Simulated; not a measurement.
# A sum rule for KI

KI, cubic, space group Fm3̄m (No. 225), a = 7.066 Å. The program computed the response with PBE, for independent particles, on a mesh of 4 × 4 × 4 k-points, with Gaussian lines of 0.25 eV full width.

All transitions between bands add to the electrons' share of the dielectric constant, ε∞, each weighted by the inverse of its energy.

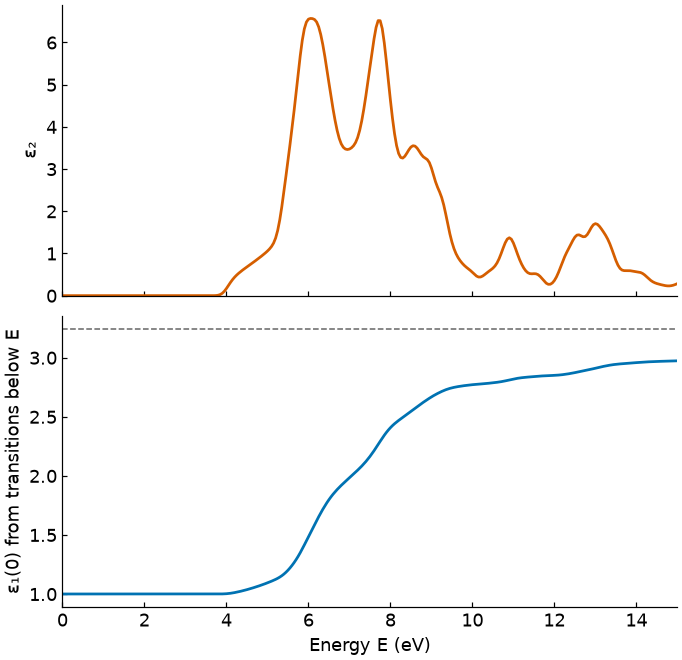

The lower curve adds up the transitions by ε₁(0) = 1 + (2/π) ∫ ε₂(E)/E dE, from zero to the energy on the axis. The dashed line marks where the run's own curve of ε₁ starts, 3.24. Half of what exceeds 1 is reached at 7.4 eV; transitions above 10 eV add 0.47. The integral ends at 2.97; the missing 0.27 belongs to transitions beyond the plot. Weighted with E instead of 1/E, the same integral counts electrons: up to 15 eV it comes to 7.5 electrons for each KI.

Without local fields ε∞ as a rule comes out larger than with them. The attraction between electron and hole is left out; it would move strength to lower energies. PBE as a rule gives too small a gap, and with it too large a dielectric constant. Spin–orbit coupling, sizeable for I, isn't included.

Run time: 2.7 s on 4 threads of Arm Neoverse V2, shared host (SCF and optical response, PBE, KI, 2 atoms, k-mesh 6×6×6, cutoff 420 eV, dense mesh 4×4×4).
